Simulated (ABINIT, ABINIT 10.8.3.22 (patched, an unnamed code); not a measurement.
# A GW chain in ABINIT: RbH (Fm-3m)

Wanted: ground state, empty states, screening and self-energy for RbH (Fm-3m).

Main program and level: ABINIT 10.8.3.22 (patched build); LDA and many-body steps on it, plane waves.

The database entry behind the starting cell differs from later determinations by our own check (0.1 to 0.3 % short, probably kX units), so it need not match the best structure at ambient conditions.

**1. The structure**

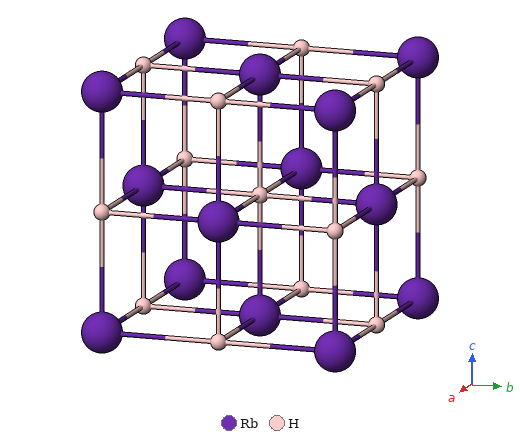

The cell as given, slightly off an axis (rubidium purple, hydrogen pink). This picture shows the conventional cell, with its axes. Some periodic images of atoms are drawn too.

The cell and positions come from the Crystallography Open Database and are kept as given unless a step says otherwise.

**2. Ground state**

This step: ABINIT 10.8.3.22 (patched build); DFT, LDA, plane waves, norm-conserving pseudopotentials.

The ground-state density comes first.

Contents of run.abi:

```
acell 3*1.0 Angstrom
rprim 
  0.000000000000 3.018500000000 3.018500000000
  3.018500000000 0.000000000000 3.018500000000
  3.018500000000 3.018500000000 0.000000000000
ntypat 2
znucl 37 1
natom 2
typat 1 2
xred 
  0.000000000000 0.000000000000 0.000000000000
  0.500000000000 0.500000000000 0.500000000000
pp_dirpath "pseudos"
pseudos "Rb.upf, H.upf"
ecut 31
ngkpt 6 6 6
nshiftk 1
shiftk 0 0 0
kptopt 1
chksymbreak 0
nband 10
occopt 1
tolvrs 1e-10
nstep 60
prtwf 0
optforces 0
optstress 0
indata_prefix "in"
outdata_prefix "out"
tmpdata_prefix "tmp"
```

Command:

```console
$ abinit run.abi > log
```

Numbers of over 12 decimals in the logs are rounded to 6 here.

The log of the run:

```text
.Version 10.8.3.22 of ABINIT. v10.8.2 released Aug 2026.

 Symmetries : space group Fm -3 m (#225); Bravais cF (face-center cubic)
================================================================================
 Values of the parameters that define the memory need of the present run
     intxc =       0    ionmov =       0      iscf =       7    lmnmax =       6
     lnmax =       6     mgfft =      45  mpssoang =       3    mqgrid =    3001
     natom =       2  nloc_mem =       1    nspden =       1   nspinor =       1
    nsppol =       1      nsym =      48    n1xccc =    2501    ntypat =       2
    occopt =       1   xclevel =       1
-    mband =          10        mffmem =           1         mkmem =          16
       mpw =        3076          nfft =       91125          nkpt =          16
================================================================================
  Rough estimation (10% accuracy) of disk space for files :
================================================================================

--------------------------------------------------------------------------------
------------- Echo of variables that govern the present computation ------------
--------------------------------------------------------------------------------
 -outvars: echo values of preprocessed input variables --------
            acell      1.8897261259E+00  1.8897261259E+00  1.8897261259E+00 Bohr

      chksymbreak           0
             ecut      3.10000000E+01 Hartree
-          fftalg         112

              ixc       -1012
              kpt      0.00000000E+00  0.00000000E+00  0.00000000E+00
                       1.66666667E-01  0.00000000E+00  0.00000000E+00
                       3.33333333E-01  0.00000000E+00  0.00000000E+00
                       5.00000000E-01  0.00000000E+00  0.00000000E+00
                       1.66666667E-01  1.66666667E-01  0.00000000E+00
                       3.33333333E-01  1.66666667E-01  0.00000000E+00
                       5.00000000E-01  1.66666667E-01  0.00000000E+00
                      -3.33333333E-01  1.66666667E-01  0.00000000E+00
                      -1.66666667E-01  1.66666667E-01  0.00000000E+00
   [... 5 further rows ...]
                      -3.33333333E-01  3.33333333E-01  1.66666667E-01
                      -3.33333333E-01  5.00000000E-01  1.66666667E-01
         kptrlatt        6    0    0      0    6    0      0    0    6
          kptrlen      4.84012186E+01
P           mkmem          16
            natom           2
            nband          10
            ngfft          45      45      45
             nkpt          16
            nstep          60
             nsym          48
           ntypat           2
              occ      2.000000  2.000000  2.000000  2.000000  2.000000  0.000000
                       0.000000  0.000000  0.000000  0.000000
        optforces           0
        optstress           0
            prtwf           0
            rprim      0.0000000000E+00  3.0185000000E+00  3.0185000000E+00
[...]
spgroup         225

           tolvrs      1.00000000E-10

             xred      0.0000000000E+00  0.0000000000E+00  0.0000000000E+00
[...]
znucl       37.00000    1.00000

================================================================================

 chkinp: Checking input parameters for consistency.

================================================================================
== DATASET  1 ==================================================================
-   mpi_nproc: 1, omp_nthreads: -1 (-1 if OMP is not activated)

--- !DatasetInfo
iteration_state: {dtset: 1, }
dimensions: {natom: 2, nkpt: 16, mband: 10, nsppol: 1, nspinor: 1, nspden: 1, mpw: 3076, }
cutoff_energies: {ecut:  31.0, pawecutdg:  -1.0, }
electrons: {nelect:   1.00000000E+01, charge:   0.00000000E+00, occopt:   1.00000000E+00, tsmear:   1.00000000E-02, }

 Real(R)+Recip(G) space primitive vectors, cartesian coordinates (Bohr,Bohr^-1):
 R(1)=  0.0000000  5.7041383  5.7041383  G(1)= -0.0876557  0.0876557  0.0876557
 R(2)=  5.7041383  0.0000000  5.7041383  G(2)=  0.0876557 -0.0876557  0.0876557
 R(3)=  5.7041383  5.7041383  0.0000000  G(3)=  0.0876557  0.0876557 -0.0876557
 Unit cell volume ucvol=  3.7119331E+02 bohr^3
 Angles (23,13,12)=  6.00000000E+01  6.00000000E+01  6.00000000E+01 degrees

 getcut: wavevector=  0.0000  0.0000  0.0000  ngfft=  45  45  45
         ecut(hartree)=     31.000   => boxcut(ratio)=   2.17621

--- Pseudopotential description ------------------------------------------------
- Rb Generated using ONCVPSP code by D. R. Hamann
- 37.00000   9.00000  180309                  znucl, zion, pspdat
12 -1012 2 -1 2226                            pspcod,pspxc,lmax,lloc,mmax
     nproj     2     2     2
  pspatm : epsatm=   34.43095479
         --- l  ekb(1:nproj) -->
[...]
pspatm: atomic psp has been read  and splines computed

- H Generated using ONCVPSP code by D. R. Hamann
-  1.00000   1.00000  180309                  znucl, zion, pspdat
12 -1012 1 -1 1180                            pspcod,pspxc,lmax,lloc,mmax
     nproj     2     1     0
  pspatm : epsatm=    0.35439867
         --- l  ekb(1:nproj) -->
             0   -1.665338   -0.519510
             1   -0.275071
 pspatm: atomic psp has been read  and splines computed

   3.47853535E+02                                ecore*ucvol(ha*bohr**3)
--------------------------------------------------------------------------------

_setup2: Arith. and geom. avg. npw (full set) are    3060.986    3060.971

================================================================================

--- !BeginCycle
iteration_state: {dtset: 1, }
solver: {iscf: 7, nstep: 60, nline: 4, wfoptalg: 0, }
tolerances: {tolvrs: 1.00E-10, }

     iter   Etot(hartree)      deltaE(h)  residm     vres2
 ETOT  1  -27.669503584861    -2.767E+01 5.615E-02 1.836E+02
 ETOT  2  -27.695580894788    -2.608E-02 1.393E-03 1.113E+00
 ETOT  3  -27.695826677725    -2.458E-04 3.842E-04 3.076E-01
 ETOT  4  -27.695845128076    -1.845E-05 1.311E-04 5.161E-04
 ETOT  5  -27.695845149975    -2.190E-08 7.291E-05 8.949E-05
 ETOT  6  -27.695845156260    -6.285E-09 3.107E-05 1.949E-06
 ETOT  7  -27.695845156303    -4.323E-11 2.389E-05 2.950E-07
 ETOT  8  -27.695845156320    -1.679E-11 1.100E-05 2.323E-10
 ETOT  9  -27.695845156319     7.994E-13 8.053E-06 2.023E-12

 At SCF step    9       vres2   =  2.02E-12 < tolvrs=  1.00E-10 =>converged.

--- !ResultsGS
iteration_state: {dtset: 1, }
comment   : Summary of ground state results
lattice_vectors:
- [  0.0000000,   5.7041383,   5.7041383, ]
- [  5.7041383,   0.0000000,   5.7041383, ]
- [  5.7041383,   5.7041383,   0.0000000, ]
lattice_lengths: [   8.06687,    8.06687,    8.06687, ]
lattice_angles: [ 60.000,  60.000,  60.000, ] # degrees, (23, 13, 12)
lattice_volume:   3.7119331E+02
convergence: {deltae:  7.994E-13, res2:  2.023E-12, residm:  8.053E-06, diffor:  0.000E+00, }
etotal    :  -2.76958452E+01
entropy   :   0.00000000E+00
fermie    :  -2.02276083E-02
cartesian_stress_tensor: null
pressure_GPa: null
xred      :
- [  0.0000E+00,   0.0000E+00,   0.0000E+00, Rb]
- [  5.0000E-01,   5.0000E-01,   5.0000E-01,  H]
cartesian_forces: null
force_length_stats: {min: null, max: null, mean: null, }

 Integrated electronic density in atomic spheres:
 ------------------------------------------------
 Atom  Sphere_radius  Integrated_density
    1        2.00000          6.01092722
    2        2.00000          1.08745979
================================================================================

 ----iterations are completed or convergence reached----

 Mean square residual over all n,k,spin=   54.135E-09; max=  80.528E-07
 reduced coordinates (array xred) for    2 atoms
       0.000000000000      0.000000000000      0.000000000000
       0.500000000000      0.500000000000      0.500000000000
 rms dE/dt=  0.0000E+00; max dE/dt=  0.0000E+00; dE/dt below (all hartree)
    1       0.000000000000      0.000000000000      0.000000000000
    2       0.000000000000      0.000000000000      0.000000000000

 cartesian coordinates (angstrom) at end:
    1      0.000000     0.000000     0.000000
    2      3.018500     3.018500     3.018500
 length scales=  1.889726125908  1.889726125908  1.889726125908 bohr
              =  1.000000000000  1.000000000000  1.000000000000 angstroms
 prteigrs : about to open file out_EIG
 Fermi (or HOMO) energy (hartree) =  -0.02023   Average Vxc (hartree)=  -0.27963
 Eigenvalues (hartree) for nkpt=  16  k points:
 kpt#   1, nband= 10, wtk=  0.00463, kpt=  0.0000  0.0000  0.0000 (reduced coord)
  -0.98069   -0.38849   -0.38849   -0.38849   -0.09378    0.22017    0.22210    0.22210
   0.22210    0.29067
 prteigrs : prtvol=0 or 1, do not print more k-points.

--- !EnergyTerms
iteration_state     : {dtset: 1, }
comment             : Components of total free energy in Hartree
kinetic             :  7.76179790734984E+00
hartree             :  5.18620484812764E+00
xc                  : -7.34362867565801E+00
Ewald energy        : -1.73371445621375E+01
psp_core            :  9.37122321212421E-01
local_psp           : -1.56243138633674E+01
non_local_psp       : -1.27588313184647E+00
total_energy        : -2.76958451563195E+01
total_energy_eV     : -7.53642339957492E+02
band_energy         : -4.41867222934646E+00

== END DATASET(S) ==============================================================
================================================================================

 -outvars: echo values of variables after computation  --------
           etotal     -2.7695845156E+01
            nband          10
             nkpt          16
          spgroup         225
 [... the other variables as echoed above ...]

 Calculation completed.
```

Wall time 15 s (1 MPI rank of Arm Neoverse V1, shared host); peak memory 0.08 GiB.

This step gave:

```yaml
total_energy: -753.6423 eV
gap: 2.536 eV
k_of_the_valence_top: 0.5, 0, 0
k_of_the_conduction_bottom: 0.5, 0, 0
least_direct_gap: 2.536 eV
```

The gap is direct, at (0.500, 0.000, 0.000).

**3. Bands along the symmetry lines**

Levels along a band path, at the cheap level, show where the edges lie and whether the meshes to come will hold them.

Contents of run.abi:

```
acell 3*1.0 Angstrom
rprim 
  0.000000000000 3.018500000000 3.018500000000
  3.018500000000 0.000000000000 3.018500000000
  3.018500000000 3.018500000000 0.000000000000
ntypat 2
znucl 37 1
natom 2
typat 1 2
xred 
  0.000000000000 0.000000000000 0.000000000000
  0.500000000000 0.500000000000 0.500000000000
pp_dirpath "pseudos"
pseudos "Rb.upf, H.upf"
ecut 31
iscf -2
irdden 1
kptopt 0
nkpt 50
kpt 
  0.00000000 0.00000000 0.00000000
  0.06250000 0.00000000 0.06250000
  0.12500000 0.00000000 0.12500000
  0.18750000 0.00000000 0.18750000
  0.25000000 0.00000000 0.25000000
  0.31250000 0.00000000 0.31250000
  0.37500000 0.00000000 0.37500000
  0.43750000 0.00000000 0.43750000
  0.50000000 0.00000000 0.50000000
  0.51562500 0.03125000 0.51562500
  0.53125000 0.06250000 0.53125000
  0.54687500 0.09375000 0.54687500
  0.56250000 0.12500000 0.56250000
  0.57812500 0.15625000 0.57812500
  0.59375000 0.18750000 0.59375000
  0.60937500 0.21875000 0.60937500
  0.62500000 0.25000000 0.62500000
  0.37500000 0.37500000 0.75000000
  0.32812500 0.32812500 0.65625000
  0.28125000 0.28125000 0.56250000
  0.23437500 0.23437500 0.46875000
  0.18750000 0.18750000 0.37500000
  0.14062500 0.14062500 0.28125000
  0.09375000 0.09375000 0.18750000
  0.04687500 0.04687500 0.09375000
  0.00000000 0.00000000 0.00000000
  0.06250000 0.06250000 0.06250000
  0.12500000 0.12500000 0.12500000
  0.18750000 0.18750000 0.18750000
  0.25000000 0.25000000 0.25000000
  0.31250000 0.31250000 0.31250000
  0.37500000 0.37500000 0.37500000
  0.43750000 0.43750000 0.43750000
  0.50000000 0.50000000 0.50000000
  0.50000000 0.46875000 0.53125000
  0.50000000 0.43750000 0.56250000
  0.50000000 0.40625000 0.59375000
  0.50000000 0.37500000 0.62500000
  0.50000000 0.34375000 0.65625000
  0.50000000 0.31250000 0.68750000
  0.50000000 0.28125000 0.71875000
  0.50000000 0.25000000 0.75000000
  0.50000000 0.21875000 0.71875000
  0.50000000 0.18750000 0.68750000
  0.50000000 0.15625000 0.65625000
  0.50000000 0.12500000 0.62500000
  0.50000000 0.09375000 0.59375000
  0.50000000 0.06250000 0.56250000
  0.50000000 0.03125000 0.53125000
  0.50000000 0.00000000 0.50000000
istwfk *1
nband 12
nbdbuf 2
tolwfr 1e-08
nstep 40
prtwf 0
prtvol 0
indata_prefix "in"
outdata_prefix "out"
tmpdata_prefix "tmp"
```

Command:

```console
$ abinit run.abi > log
```

The log of the run:

```text
.Version 10.8.3.22 of ABINIT. v10.8.2 released Aug 2026.

 Symmetries : space group Fm -3 m (#225); Bravais cF (face-center cubic)
[... echo of the input left out ...]
== DATASET  1 ==================================================================
-   mpi_nproc: 1, omp_nthreads: -1 (-1 if OMP is not activated)

--- !DatasetInfo
iteration_state: {dtset: 1, }
dimensions: {natom: 2, nkpt: 50, mband: 12, nsppol: 1, nspinor: 1, nspden: 1, mpw: 3119, }
cutoff_energies: {ecut:  31.0, pawecutdg:  -1.0, }
electrons: {nelect:   1.00000000E+01, charge:   0.00000000E+00, occopt:   1.00000000E+00, tsmear:   1.00000000E-02, }

 Real(R)+Recip(G) space primitive vectors, cartesian coordinates (Bohr,Bohr^-1):
 R(1)=  0.0000000  5.7041383  5.7041383  G(1)= -0.0876557  0.0876557  0.0876557
 R(2)=  5.7041383  0.0000000  5.7041383  G(2)=  0.0876557 -0.0876557  0.0876557
 R(3)=  5.7041383  5.7041383  0.0000000  G(3)=  0.0876557  0.0876557 -0.0876557
 Unit cell volume ucvol=  3.7119331E+02 bohr^3
 Angles (23,13,12)=  6.00000000E+01  6.00000000E+01  6.00000000E+01 degrees

 getcut: wavevector=  0.0000  0.0000  0.0000  ngfft=  45  45  45
         ecut(hartree)=     31.000   => boxcut(ratio)=   2.17621

--- Pseudopotential description ------------------------------------------------
- Rb Generated using ONCVPSP code by D. R. Hamann
- 37.00000   9.00000  180309                  znucl, zion, pspdat
12 -1012 2 -1 2226                            pspcod,pspxc,lmax,lloc,mmax
     nproj     2     2     2
  pspatm : epsatm=   34.43095479
         --- l  ekb(1:nproj) -->
             0    9.016699   -0.508289
             1    3.217695   -0.387021
             2    1.152608   -1.054299
 pspatm: atomic psp has been read  and splines computed

- H Generated using ONCVPSP code by D. R. Hamann
-  1.00000   1.00000  180309                  znucl, zion, pspdat
12 -1012 1 -1 1180                            pspcod,pspxc,lmax,lloc,mmax
     nproj     2     1     0
  pspatm : epsatm=    0.35439867
         --- l  ekb(1:nproj) -->
[...]
1   -0.275071
 pspatm: atomic psp has been read  and splines computed

--------------------------------------------------------------------------------

================================================================================
 prteigrs : about to open file out_EIG
 Non-SCF case, kpt    1 (  0.00000  0.00000  0.00000), residuals and eigenvalues=
  6.98E-09  1.85E-09  2.81E-09  6.75E-09  3.07E-09  3.07E-09  9.18E-10  4.59E-09
  4.73E-09  6.55E-09  7.11E-08  1.44E-06
 -9.8069E-01 -3.8849E-01 -3.8849E-01 -3.8849E-01 -9.3776E-02  2.2017E-01
  2.2210E-01  2.2210E-01  2.2210E-01  2.9067E-01  2.9067E-01  3.6560E-01
 Non-SCF case, kpt    2 (  0.06250  0.00000  0.06250), residuals and eigenvalues=
  3.34E-09  3.70E-09  1.19E-09  1.85E-09  6.72E-09  7.68E-09  1.16E-09  1.03E-09
  4.16E-09  5.55E-09  1.20E-08  4.05E-06
 -9.8062E-01 -3.8929E-01 -3.8873E-01 -3.8873E-01 -9.0880E-02  2.1406E-01
[...]
Non-SCF case, kpt    3 (  0.12500  0.00000  0.12500), residuals and eigenvalues=
  1.13E-09  3.39E-09  1.78E-09  4.11E-09  2.25E-09  7.87E-09  1.00E-09  3.75E-09
  9.34E-09  1.68E-09  1.79E-08  7.59E-05
[...]
Non-SCF case, kpt   49 (  0.50000  0.03125  0.53125), residuals and eigenvalues=
[...]
Non-SCF case, kpt   50 (  0.50000  0.00000  0.50000), residuals and eigenvalues=
[...]
-9.7879E-01 -4.0498E-01 -3.9468E-01 -3.9468E-01 -4.8369E-02  1.3536E-01
  1.6599E-01  2.9820E-01  2.9820E-01  3.0906E-01  3.4414E-01  3.6300E-01

--- !ResultsGS
iteration_state: {dtset: 1, }
comment   : Summary of ground state results
lattice_vectors:
- [  0.0000000,   5.7041383,   5.7041383, ]
- [  5.7041383,   0.0000000,   5.7041383, ]
- [  5.7041383,   5.7041383,   0.0000000, ]
lattice_lengths: [   8.06687,    8.06687,    8.06687, ]
lattice_angles: [ 60.000,  60.000,  60.000, ] # degrees, (23, 13, 12)
lattice_volume:   3.7119331E+02
convergence: {deltae:  0.000E+00, res2:  0.000E+00, residm:  9.927E-09, diffor:  0.000E+00, }
etotal    :  -2.76958452E+01
entropy   :   0.00000000E+00
fermie    :  -2.02276083E-02
cartesian_stress_tensor: null
pressure_GPa: null
xred      :
- [  0.0000E+00,   0.0000E+00,   0.0000E+00, Rb]
- [  5.0000E-01,   5.0000E-01,   5.0000E-01,  H]
cartesian_forces: null
force_length_stats: {min: null, max: null, mean: null, }

 Integrated electronic density in atomic spheres:
 ------------------------------------------------
 Atom  Sphere_radius  Integrated_density
[...]
================================================================================

 ----iterations are completed or convergence reached----

 Mean square residual over all n,k,spin=   43.950E-10; max=  99.266E-10
 reduced coordinates (array xred) for    2 atoms
       0.000000000000      0.000000000000      0.000000000000
       0.500000000000      0.500000000000      0.500000000000

 cartesian coordinates (angstrom) at end:
[...]
length scales=  1.889726125908  1.889726125908  1.889726125908 bohr
              =  1.000000000000  1.000000000000  1.000000000000 angstroms
 prteigrs : about to open file out_EIG
 Eigenvalues (hartree) for nkpt=  50  k points:
 kpt#   1, nband= 12, wtk=  1.00000, kpt=  0.0000  0.0000  0.0000 (reduced coord)
[...]
kpt#   2, nband= 12, wtk=  1.00000, kpt=  0.0625  0.0000  0.0625 (reduced coord)
[...]
kpt#   3, nband= 12, wtk=  1.00000, kpt=  0.1250  0.0000  0.1250 (reduced coord)
[...]
kpt#  49, nband= 12, wtk=  1.00000, kpt=  0.5000  0.0313  0.5313 (reduced coord)
  -0.97879   -0.40489   -0.39478   -0.39471   -0.04792    0.13559    0.16561    0.28333
   0.29900    0.31892    0.35127    0.36297
 kpt#  50, nband= 12, wtk=  1.00000, kpt=  0.5000  0.0000  0.5000 (reduced coord)
  -0.97879   -0.40498   -0.39468   -0.39468   -0.04837    0.13536    0.16599    0.29820
   0.29820    0.30906    0.34414    0.36300

== END DATASET(S) ==============================================================
================================================================================

 -outvars: echo values of variables after computation  --------
            nband          12
             nkpt          50
          spgroup         225
 [... the other variables as echoed above ...]

 Calculation completed.
```

It took 28 s on 1 MPI rank; peak memory 0.09 GiB.

This step gave:

- gap: 2.536 eV
- k of the valence top: 0.5, 0.5, 0.5
- k of the conduction bottom: 0.5, 0.5, 0.5
- least direct gap: 2.536 eV

The gap is 2.536 eV, as in the run before at this level.

Electronic bands along the path, in eV, zero at the top of the highest filled band; v1 is the highest filled band, c1 the lowest empty one:

```csv
point,v4,v3,v2,v1,c1,c2,c3,c4
Γ,-10.02,-10.02,-10.02,-2.00,6.54,6.59,6.59,6.59
X,-10.47,-10.19,-10.19,-0.77,4.23,5.07,8.66,8.66
U,-10.39,-10.31,-10.15,-0.45,4.08,4.83,7.29,7.49
jump to K,-10.39,-10.31,-10.15,-0.45,4.08,4.83,7.29,7.49
Γ,-10.02,-10.02,-10.02,-2.00,6.54,6.59,6.59,6.59
L,-10.54,-10.08,-10.08,0.00,2.54,6.02,6.02,7.68
W,-10.33,-10.33,-10.21,-0.41,4.60,4.60,5.89,9.75
X,-10.47,-10.19,-10.19,-0.77,4.23,5.07,8.66,8.66
```

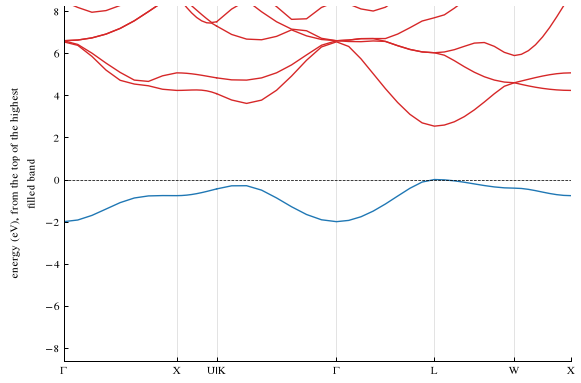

Electronic bands along the path; lines of filled and empty bands in two colours.

(Part 1 of 2 ends here.)

[Paths, hosts, dates, memory and timing lines, banners, echoed tables and standing remarks are left out of the program output.]

[Logs are printed without paths, hosts, clocks, repeated set-up lines and the standing remarks that a program may print on its own settings, such as how far it seeks lower states.]

[Runs of the session that timed out or met a known fault of the program may be left out.]

[Hosts, paths, dates, database ids (printed as entryN), source tags and the programs' standing remarks are cut or masked in the printed files.]

[G0W0 gaps are taken among the corrected bands and points alone; a level outside them can change the order at an edge.]

[Where the unnamed code stands beside ABINIT at settings called matched, ABINIT's density can come from a denser mesh and the files from another edition; pairs whose starting gaps differed by over 0.03 eV were left out, so agreement reads better than it is.]
